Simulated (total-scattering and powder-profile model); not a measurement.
# Preferred orientation in the powder pattern of Rb₂O

Rb₂O, orthorhombic, space group Pnma (No. 62), with a = 7.140 Å, b = 4.622 Å and c = 8.693 Å (computed by DFT). The lines were simulated for Co Kα₁ and Kα₂ radiation, once for crystallites that point in all directions alike and once for a sample with a preferred orientation. Lines that stand closer than their width are drawn as one, and each pattern is scaled to its own strongest.

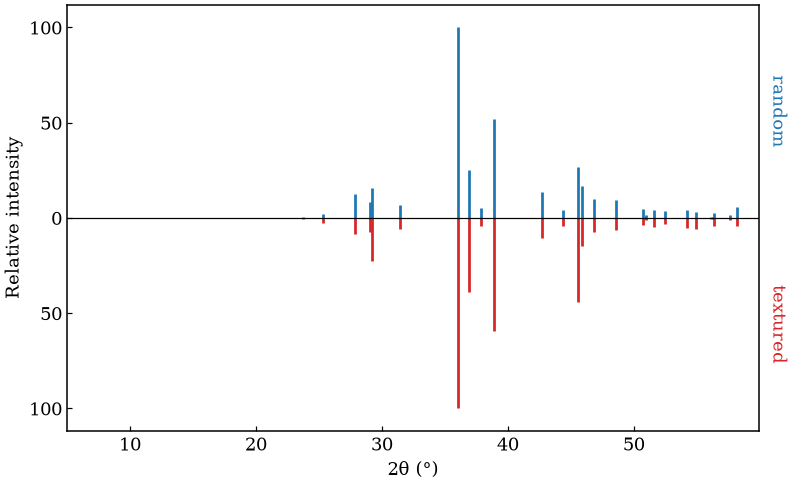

(020) at 45.5° changes most, from 27 % to 44 % of the strongest peak. The texture follows the March–Dollase function with parameter 0.7, under 1: crystallites lie mostly with (110) planes parallel to the sample's surface, as plates do, and reflections of planes near to them gain. This is not the usual form of Rb₂O, which has the space group Fm3̄m.
